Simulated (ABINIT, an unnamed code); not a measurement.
# Excitons of BeTe (F-43m): kernels and approximations, part 3 of 3

Aim: the absorption spectrum of BeTe (F-43m) with electron-hole interaction, and what each part of the kernel does.

ABINIT 10.8.3 and the unnamed code; PBE and many-body steps on it, plane waves. Known limits of the many-body steps: not at the basis limit; no spin-orbit coupling; bindings not settled in the k mesh.

So far. Step 10 (Empty states on the mesh, 8×8×8 mesh, 28 bands): On this mesh the gap is 2.062 eV.

**12. First band above the last**

Level of this step: Bethe-Salpeter equation on PBE with a scissors shift, plane waves, norm-conserving pseudopotentials (ABINIT).

The input, run.abi:

```
acell 3*1.0 Angstrom
rprim 
  -0.000000000000 2.831458787600 2.831458787600
  2.831458787600 0.000000000000 2.831458787600
  2.831458787600 2.831458787600 0.000000000000
ntypat 2
znucl 4 52
natom 2
typat 1 2
xred 
  0.000000000000 0.000000000000 0.000000000000
  0.750000000000 0.750000000000 0.750000000000
pp_dirpath "pseudos"
pseudos "Be.upf, Te.upf"
ecut 49
ngkpt 6 6 6
nshiftk 1
shiftk 0 0 0
kptopt 1
chksymbreak 0
istwfk *1
occopt 1
irdwfk 1
optdriver 99
bs_calctype 1
mbpt_sciss 0.759 eV
bs_loband 17
nband 16
bs_exchange_term 1
bs_coulomb_term 11
bs_coupling 0
bs_algorithm 1
bs_freq_mesh 0 7 0.05 eV
zcut 0.15 eV
ecuteps 4
ecutwfn 24.5
inclvkb 2
irdscr 1
indata_prefix "in"
outdata_prefix "out"
tmpdata_prefix "tmp"
```

Command:

```console
$ OMP_NUM_THREADS=1 mpirun -n 8 abinit run.abi > log
```

Numbers of over 12 decimals in the logs are rounded to 6 here.

What it wrote:

```text
.Version 10.8.3 of ABINIT. v10.8.2 released Aug 2026.

 Symmetries : space group F-4 3 m (#216); Bravais cF (face-center cubic)
================================================================================
 Values of the parameters that define the memory need of the present run
     intxc =       0    ionmov =       0      iscf =       7    lmnmax =       8
     lnmax =       8     mgfft =      36  mpssoang =       4    mqgrid =    3001
     natom =       2  nloc_mem =       1    nspden =       1   nspinor =       1
    nsppol =       1      nsym =      24    n1xccc =    2501    ntypat =       2
    occopt =       1   xclevel =       2
-    mband =          16        mffmem =           1         mkmem =           2
       mpw =        1807          nfft =       46656          nkpt =          16
================================================================================
  Rough estimation (10% accuracy) of disk space for files :
================================================================================

--------------------------------------------------------------------------------
------------- Echo of variables that govern the present computation ------------
--------------------------------------------------------------------------------
 -outvars: echo values of preprocessed input variables --------
            acell      1.8897261259E+00  1.8897261259E+00  1.8897261259E+00 Bohr

     bs_algorithm           1
     bs_freq_mesh      0.00000000E+00  2.57245255E-01  1.83746611E-03 Hartree
        bs_loband          17
      chksymbreak           0
             ecut      2.45000000E+01 Hartree
          ecuteps      4.00000000E+00 Hartree
          ecutwfn      2.45000000E+01 Hartree
-          fftalg         312
           irdscr           1
[...]
Together with 24 symmetry operations and time-reversal symmetry
 yields   216 points in the full Brillouin Zone.

 vcoul_init : cutoff-mode = AUXILIARY_FUNCTION
 q-points for optical limit:   1
     1)      0.000010    0.000020    0.000030
 setmesh: FFT mesh size selected  =    24x   24x   24
          total number of points  =        13824

 ==== Fundamental parameters for the solution of the Bethe-Salpeter equation: ====
 Algorithm: Direct diagonalization.
 Dimension of the v, W matrices,  npweps  = 113
 Cutoff for the wavefunctions,    npwwfn  = 1807
 Number of k-points in the IBZ,   nkibz   = 16
 Highest empty band included,     nband   = 16
 === Spin UP ===
 Number of resonant transitions          0
 Lowest occupied state                   17
 Highest occupied state                  14
 Lowest unoccupied state                 15
 Highest unoccupied state                16
 Minimum frequency [eV]           Emin    =   0.00
 Maximum frequency [eV]           Emax    =   7.00
 Frequency step [eV]              dE      =   0.05
 Lorentzian broadening [eV]       eta     =   0.15
 RPA L0 with KS energies and KS wavefunctions
 Scissors operator energy [eV] =          0.76
 Local fields effects (v term) included
 Excitonic effects (W term) included
 Full W_GG' included
 W is read from an external SCR file
 Resonant-only calculation (Hermitian case)

 Calculating epsilon_Macro(q-->0,w), along the following directions:
 q = (  0.983328  0.000000  0.000000) [r.l.u.]
 q = (  0.000000  0.983328  0.000000) [r.l.u.]
 q = (  0.000000  0.000000  0.983328) [r.l.u.]
 q = (  0.000000  0.851587  0.851587) [r.l.u.]
 q = (  0.851587  0.000000  0.851587) [r.l.u.]
 q = (  0.851587  0.851587  0.000000) [r.l.u.]
 Number of electrons calculated from density =   27.9509; Expected =   28.0000
 average of density, n =  0.091230
 r_s =    1.3780
 omega_plasma =   29.1357 [eV]

. Writing resonant excitonic Hamiltonian on file out_BSR; file size=   0.00 [Gb].

--- !ERROR
message: |
    Wrong number of transitions: my_hsize= 0

--- !ERROR
message: |
    Wrong number of transitions: my_hsize= 0

--- from the log ---
Wrong number of transitions: my_hsize= 0
```

The run stopped with an error.

The program's words: Wrong number of transitions: my_hsize= 0

The fault put into this input: a window without a filled band.

**13. The runs together**

```tsv
run	mesh	transitions	broadening (eV)	direct gap (eV)	lowest state (eV)	binding (eV)	mesh cell's term (eV)	tallest peak (eV)	height
beyond Tamm-Dancoff	6×6×6	864	0.15	4.403	4.130	0.273	0.261	5.30	25.9
model screening	6×6×6	1944	0.15	4.403	-	-	0.258	5.30	29.9
shifted k mesh (6×6×6)	6×6×6	2592	0.15	4.397	-	-	0.258	5.30	26.9
denser, shifted k mesh (8×8×8)	8×8×8	6144	0.15	4.394	-	-	0.193	5.20	26.7
```

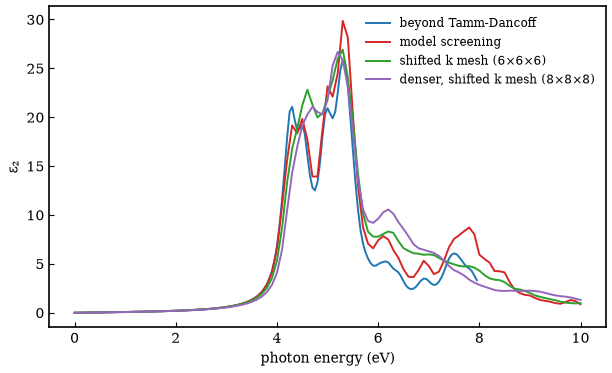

The spectra of the runs.

**14. What came out**

```json
{"beyond Tamm-Dancoff": "lowest state 4.130 eV (not settled in the k mesh)", "model screening": "tallest peak 5.3 eV", "shifted k mesh (6×6×6)": "tallest peak 5.3 eV", "denser, shifted k mesh (8×8×8)": "tallest peak 5.2 eV"}
```

**Reading.** On the 6×6×6 mesh the lowest exciton lies at 4.130 eV, 0.273 eV below the direct gap; one cell of the mesh carries a screened Coulomb term of 0.26 eV, so this binding is not shown settled. The rigid shift leaves the direct gap −0.26 eV from the G0W0 value, so all exciton energies with it are off by about as much; bindings are little touched. Model screening, against «beyond Tamm-Dancoff (6×6×6)»: the tallest peak stays (keys changed: bs_loband, nband, bs_coulomb_term, bs_coupling, bs_algorithm, bs_freq_mesh, irdscr, mdf_epsinf and irdden). Shifted k mesh (6×6×6), against «model screening (6×6×6)»: the tallest peak stays (keys changed: shiftk, kptopt, nband and ecuteps). Denser, shifted k mesh (8×8×8), against «shifted k mesh (6×6×6)»: the tallest peak goes from 5.30 eV to 5.20 eV (keys changed: ngkpt). For «beyond Tamm-Dancoff» the program prints the energy to 0.01 eV alone, so further digits and smaller shifts mean nothing. A rigid shift treats all transitions alike. In the G0W0 table the openings from the upper filled bands to the empty bands at the same k run from +0.96 to +1.04 eV (median +1.02), where the shift is +0.76 eV, so peaks stand off by such differences. Lines within a few meV of each other can be one level split by numerical noise, or distinct levels. Screening is static and electronic alone, and only transitions inside the band window count. The many-body steps are scalar-relativistic: spin-orbit coupling is not in them.

[Paths, hosts, dates, memory and timing lines, banners, echoed tables and standing remarks are left out of the program output.]

[Logs are printed without paths, hosts, clocks, repeated set-up lines and the standing remarks that a program may print on its own settings, such as how far it seeks lower states.]

[Runs of the session that timed out or met a known fault of the program may be left out.]

[Hosts, paths, dates, database ids (printed as entryN), source tags and the programs' standing remarks are cut or masked in the printed files.]

[G0W0 gaps are taken among the corrected bands and points alone; a level outside them can change the order at an edge.]

[Where the unnamed code stands beside ABINIT at settings called matched, ABINIT's density can come from a denser mesh and the files from another edition; pairs whose starting gaps differed by over 0.03 eV were left out, so agreement reads better than it is.]
